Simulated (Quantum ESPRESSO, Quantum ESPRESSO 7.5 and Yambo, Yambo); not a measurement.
**GaN (F-43m): one start, several treatments of the self-energy**

Aim: compare treatments of exchange, screening and correlation for the gap of GaN (F-43m).

Program: Quantum ESPRESSO 7.5 and Yambo 5.3.0. Level of theory: PBE and many-body steps on it, plane waves. Results are calculated unless marked as measured.

**The experiments to reproduce.**

- Gap 3.23 eV: absorption onset (direct gap at Gamma) of unexcited film, from imaginary part of dielectric function; spectroscopic ellipsometry (steady-state reference of time-resolved measurement); 300 K; film on 3C-SiC/Si(001) (“Femtosecond pump-probe absorption edge spectroscopy of cubic GaN”, 2022, arxiv:2206.02223).

## (1) The starting structure

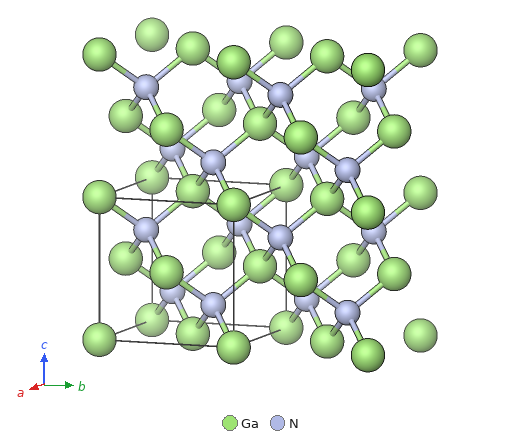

The starting structure, seen slightly off an axis (gallium green, nitrogen light blue). 1×2×2 cells are drawn. This picture shows the conventional cell, with its axes. Bonds to atoms that aren't drawn are left out. Some periodic images of atoms are drawn too.

The cell and positions are those that the Materials Project relaxed with its own functionals (PBE, PBE+U or r2SCAN), kept fixed. This is not the form that GaN usually takes at ambient conditions.

## (2) Empty states on the mesh, 6×6×6 mesh, 155 bands

This step: Quantum ESPRESSO 7.5; DFT, PBE, plane waves, norm-conserving pseudopotentials.

The sums over transitions need many empty states on a uniform mesh; this step solves for them.

pw.in

```
&control
  calculation = 'nscf'
  prefix = 'x'
  outdir = 'o'
  pseudo_dir = 'pseudo'
/
&system
  ibrav = 0
  nat = 2
  ntyp = 2
  ecutwfc = 72.0
  nbnd = 155
  force_symmorphic = .true.
/
&electrons
  conv_thr = 1e-9
  electron_maxstep = 80
  diago_full_acc = .true.
  diago_thr_init = 5e-6
/
ATOMIC_SPECIES
  Ga 69.723 Ga.upf
  N 14.007 N.upf
CELL_PARAMETERS angstrom
  0.0000000000 2.2535006075 2.2535006075
  2.2535006075 0.0000000000 2.2535006075
  2.2535006075 2.2535006075 0.0000000000
ATOMIC_POSITIONS crystal
  Ga 0.0000000000 0.0000000000 0.0000000000
  N 0.7500000000 0.7500000000 0.7500000000
K_POINTS automatic
  6 6 6 0 0 0
```

The run is started by

```sh
> OMP_NUM_THREADS=1 mpirun -n 4 pw.x -nk 4 -in pw.in > pw.out
```

The log of the run:

```text
Program PWSCF v.7.5 starts

     This program is part of the open-source Quantum ESPRESSO suite
     for quantum simulation of materials; please cite
         "P. Giannozzi et al., J. Phys.:Condens. Matter 21 395502 (2009);
         "P. Giannozzi et al., J. Phys.:Condens. Matter 29 465901 (2017);
         "P. Giannozzi et al., J. Chem. Phys. 152 154105 (2020);
     in publications or presentations arising from this work. More details at

     Atomic positions and unit cell read from directory:
     o/x.save/

     Message from routine setup:
[...]
k = 0.2357 0.2357-0.2357 (  1609 PWs)   bands (ev):

[...]
116.8085 117.6579 118.7743 120.0137 120.0137 120.8259 123.4296 123.4692
     [... 8 further rows ...]
   183.6337 183.7844 185.2170 185.2170 185.8935 188.3633 190.1436 190.1436
   193.7708 195.2555 196.2810

          k =-0.3536-0.3536 0.3536 (  1568 PWs)   bands (ev):

     [... further k-points ...]

     highest occupied, lowest unoccupied level (ev):    10.5902   12.3489

     XML data file, pseudopotentials, collected wavefunctions

=------------------------------------------------------------------------------=
   JOB DONE.
=------------------------------------------------------------------------------=
```

Run time: 9.8 s. Hardware: 4 MPI ranks of Arm Neoverse V1, shared host; peak memory 0.27 GiB.

This step gave:

* gap: 1.759 eV
* k of the valence top: 0, 0, 0
* k of the conduction bottom: 0, 0, 0
* least direct gap: 1.759 eV
* k points computed: 16
* lowest point of the top converged band, above the valence top: 180.8681 eV

On this mesh the gap is 1.759 eV.

The density comes from a self-consistent run that is not shown.

## (3) Conversion and set-up

This step: Yambo 5.3.0; conversion and set-up on PBE, plane waves, norm-conserving pseudopotentials.

The states are converted to the many-body program's format and the q mesh is built.

The run is started by

```sh
> (cd o/x.save; p2y > p2y.log; mv SAVE ../..); yambo > setup.log
```

The log of the run:

```text
 Yambo, version 5.3.0

 [02] CORE Variables Setup
 =========================

  [02.01] Unit cells
  ==================

  Cell kind             :  FCC
  Atoms in the cell     :  Ga  N
  number of Ga atoms    :  1
  number of N  atoms    :  1

  List of atomic masses
  Mass of Ga    :  69.72300
  Mass of N     :  14.00700

  List of atomic coordinates    : [cc]
  Ga1       :  0.000000  0.000000  0.000000  order 1
  N1       :  6.387748  6.387748  6.387748  order 2

  Alat factors          :  4.258499  4.258499  4.258499 [a.u.]
  Direct lattice volume :  154.4542 [a.u.]
[...]
Q [ 1]         [rlu]:  0.000000  0.000000  0.000000
 Q [ 2]         [rlu]:  0.28534E-17  0.28534E-17  0.16667
 Q [ 3]         [rlu]:  0.57068E-17  0.57068E-17  0.33333
[...]
Q [ 8]         [rlu]: -0.21514E-16  0.16667     -0.33333
 Q [ 9]         [rlu]:  0.32371E-17  0.16667     -0.16667
 Q [10]         [rlu]: -0.57063E-17  0.33333      0.33333
     [... 4 further rows ...]
 Q [15]         [rlu]:  0.166667  0.333333 -0.333333
 Q [16]         [rlu]:  0.166667 -0.500000 -0.333333

  [03.01] X indexes
  =================

   [03.01.01] Sigma indexes
   ========================

 [06] Game Over & Game summary
```

## (4) G0W0, Godby-Needs plasmon pole

Now the one-shot GW correction: screening in the RPA, then the self-energy of the levels asked for.

This step: G0W0 on PBE, plane waves, norm-conserving pseudopotentials.

gw2.in

```
HF_and_locXC
gw0
dyson
ppa
em1d
rim_cut
RandQpts= 1000000
RandGvec= 1 RL
EXXRLvcs= 72 Ry
VXCRLvcs= 288 Ry
Chimod= "HARTREE"
% BndsRnXp
 1 | 68 |
%
NGsBlkXp= 10.5 Ry
% LongDrXp
 1 | 1 | 1 |
%
% GbndRnge
 1 | 68 |
%
DysSolver= "n"
ExtendOut
PPAPntXp= 27.21138 eV
% QPkrange
 1 | 1 | 8 | 11 |
%
```

The run is started by

```sh
> OMP_NUM_THREADS=1 mpirun -n 4 yambo -F gw2.in -J gw2 -C gw2 > gw2.log
```

The log of the run:

```text
 Yambo, version 5.3.0

 [02] CORE Variables Setup
 =========================

  [... cell, symmetries and grids as in the set-up ...]

  [02.05] Energies & Occupations
  ==============================

  [X] === General ===
  [X] Electronic Temperature                        :  0.000000  0.000000 [eV K]
  [X] Bosonic    Temperature                        :  0.000000  0.000000 [eV K]
  [X] Finite Temperature mode                       : no
  [X] El. density                                   :  0.78645E+24 [cm-3]
  [X] Fermi Level                                   :  10.59023 [eV]

  [X] === Gaps and Widths ===
  [X] Conduction Band Min                           :  1.758709 [eV]
  [X] Valence Band Max                              :  0.000000 [eV]
  [X] Filled Bands                                  :   9
  [X] Empty Bands                                   :   10  155
  [X] Direct Gap                                    :  1.758709 [eV]
  [X] Direct Gap localized at k                     :  1
  [X] Indirect Gap                                  :  1.758709 [eV]
  [X] Indirect Gap between kpts                     :  1  1
  [X] Last valence band width                       :  3.415581 [eV]
  [X] 1st conduction band width                     :  4.786272 [eV]

 [03] Transferred momenta grid and indexing
 ==========================================

 IBZ Q-points                                      :  16
 BZ  Q-points                                      :  216

 K/Q-points units:
 rlu = crystal or reduced units; cc = cartesian coordinates; iku = interal k-units

 Q [ 1]         [rlu]:  0.000000  0.000000  0.000000
 Q [ 2]         [rlu]:  0.28534E-17  0.28534E-17  0.16667
 Q [ 3]         [rlu]:  0.57068E-17  0.57068E-17  0.33333
 Q [ 4]         [rlu]: -0.21514E-16 -0.21514E-16 -0.50000
 Q [ 5]         [rlu]: -0.28532E-17  0.16667      0.16667
 Q [ 6]         [rlu]: -0.16186E-17  0.16667      0.33333
 Q [ 7]         [rlu]: -0.41609E-17  0.16667      0.50000
 Q [ 8]         [rlu]: -0.21514E-16  0.16667     -0.33333
 Q [ 9]         [rlu]:  0.32371E-17  0.16667     -0.16667
 Q [10]         [rlu]: -0.57063E-17  0.33333      0.33333
     [... 4 further rows ...]
 Q [15]         [rlu]:  0.166667  0.333333 -0.333333
 Q [16]         [rlu]:  0.166667 -0.500000 -0.333333

 [04] Coloumb potential Random Integration (RIM)
 ===============================================

  [04.01] RIM initialization
  ==========================

  * Diagonal components only detected *

  8 x (sBL volume)        :  0.059481 [a.u.]
  sBZ random points       :  1000000
  Points outside the sBZ  :   7996195
  RL volume               :  1.605979 [a.u.]
  Integrated volume       :  1.606744 [a.u.]

  [04.02] RIM integrals
  =====================

  Gamma point sphere radius             :  0.070807 [a.u.]
  Points outside the sphere             :   799659
  [Int_sBZ(q=0) 1/q^2]*(Vol_sBZ)^(-1/3) =:  7.764404
                                 should be <:  7.795600

  Summary of Coulomb integrals for non-metallic bands |Q|[au] RIM/Bare

  Q [1] 0.100000E-4 0.995998 * Q [2] 0.212962 1.064319
  Q [5] 0.245908 1.063520 * Q [9] 0.347766 1.026772
  Q [6] 0.407792 1.019084 * Q [3] 0.425925 1.016617
  Q [10] 0.491815 1.013507 * Q [8] 0.535943 1.011324
  Q [14] 0.549866 1.010344 * Q [7] 0.602348 1.008581
  Q [11] 0.638887 1.007858 * Q [4] 0.638887 1.008039
  Q [12] 0.695532 1.006949 * Q [15] 0.727405 1.006369
  Q [13] 0.737723 1.006174 * Q [16] 0.777628 1.005499

 [WARNING] [Xp] User bands 1-68 break level degeneracy

 [05] Dipoles
 ============

  [05.01] Setup: observables and procedures
  =========================================

 [06] Dynamic Dielectric Matrix (PPA)
 ====================================

 [WR./gw2//ndb.pp]---------------------------------------------------------------
  Brillouin Zone Q/K grids (IBZ/BZ)                :   16  216   16  216
  RL vectors                                       :  2109 [WF]
  Coulomb cutoff potential                         : none
  Electronic Temperature                           :  0.000000 [K]
  Bosonic    Temperature                           :  0.000000 [K]
  PPA    diel. fun.  energies                      : Perdew, Burke & Ernzerhof(X)+Perdew, Burke & Ernzerhof(C)
  wavefunctions                                    : Perdew, Burke & Ernzerhof(X)+Perdew, Burke & Ernzerhof(C)
  Global Gauge                                     : length
  X matrix size                                    :   89
  X band range                                     :    1   68
  X e/h energy range                               : -1.000000 -1.000000 [eV]
  X Time ordering                                  : R
  X Hxc Kernel                                     : HARTREE
  X Drude frequency                                :  0.000000  0.000000
  X poles                                          :  100.0000 [o/o]
  RL vectors in the sum                            :  2109
  [r,Vnl] included                                 : yes
  Field direction                                  :  0.577350E-5  0.577350E-5  0.577350E-5
  BZ energy Double Grid                            : no
  BZ energy DbGd points                            : 0
  BZ Q point size factor                           : -1.000000
  X Optical Averaged directions                    : none

 [07] Local Exchange-Correlation + Non-Local Fock
 ================================================

 [VXC] Plane waves :  12675
 [EXS] Plane waves :  1687

 QP @ state[ 1 ] K range:  1  1
 QP @ state[ 1 ] b range:   8  11

 [xc] Functional : Perdew, Burke & Ernzerhof(X)+Perdew, Burke & Ernzerhof(C)
 [xc] LIBXC used to calculate xc functional
  PP Number of Atomic Species                      :  2
  NLCC RL compoments                               :  12675
  PP Number of Atomic Species                      :  2
  NLCC RL compoments                               :  12675

 [xc] E_xc :  -11.71164 [Ha]
      E_xc :  -23.42327 [Ry]

  Local XC kind (lXC) : Perdew, Burke & Ernzerhof(X)+Perdew, Burke & Ernzerhof(C)
  Non-Local XC kind (nlXC) : Hartree-Fock

  Corrections @ K [1] :  [eV]
 <8|nlXC|8> = -21.19065 -0.29103E-16 <8|lXC|8> = -18.35590 -0.75527E-15
 <9|nlXC|9> = -21.19062  0.98428E-17 <9|lXC|9> = -18.35590  0.70806E-16
 <10|nlXC|10> = -10.05464  0.18812E-17 <10|lXC|10> = -13.89297 -0.18882E-15
 <11|nlXC|11> = -7.218003  0.74507E-18 <11|lXC|11> = -12.13462  0.18882E-15

 [08] Dyson equation: Newton solver
 ==================================

  [08.01] G0W0 (W PPA)
  ====================

  [  GW  ] Bands range     :    1   68
  [GW/PPA] G damping       :  0.100000 [eV]

  QP @ state[ 1 ] K range:  1  1
  QP @ state[ 1 ] b range:   8  11

   Sc/G bands                                       :    1   68
   Sc/G damping                                     :  0.100000 ev
   Sc bands terminator                              : no
   Sx RL components                                 :  1687

   QP @ state[ 1 ] K range                          :  1  1
   QP @ state[ 1 ] b range                          :   8  11
   GF energies kind                                 : Perdew, Burke & Ernzerhof(X)+Perdew, Burke & Ernzerhof(C)
   GF WF`s kind                                     : Perdew, Burke & Ernzerhof(X)+Perdew, Burke & Ernzerhof(C)
   Xs energies kind                                 : Perdew, Burke & Ernzerhof(X)+Perdew, Burke & Ernzerhof(C)
   Xs WF`s kind                                     : Perdew, Burke & Ernzerhof(X)+Perdew, Burke & Ernzerhof(C)

 [11] Game Over & Game summary
```

This step gave:

```
G0W0 gap on the points computed              : 2.029 eV
starting gap on the mesh                     : 1.759 eV
k of the valence top                         : 0, 0, 0
k of the conduction bottom                   : 0, 0, 0
least direct G0W0 gap on the computed points : 2.029 eV
Z at the valence top                         : 0.7946
Z at the conduction bottom                   : 0.8186
```

The gap on the mesh goes from 1.76 eV to 2.03 eV, a correction of +0.27 eV.

[end of part 1 of 2]

[Paths, hosts, dates, memory and timing lines, banners, echoed tables and standing remarks are left out of the program output.]

[Logs are printed without paths, hosts, clocks, repeated set-up lines and the standing remarks that a program may print on its own settings, such as how far it seeks lower states.]

[Runs of the session that timed out or met a known fault of the program may be left out.]

[Hosts, paths, dates, database ids (printed as entryN), source tags and the programs' standing remarks are cut or masked in the printed files.]
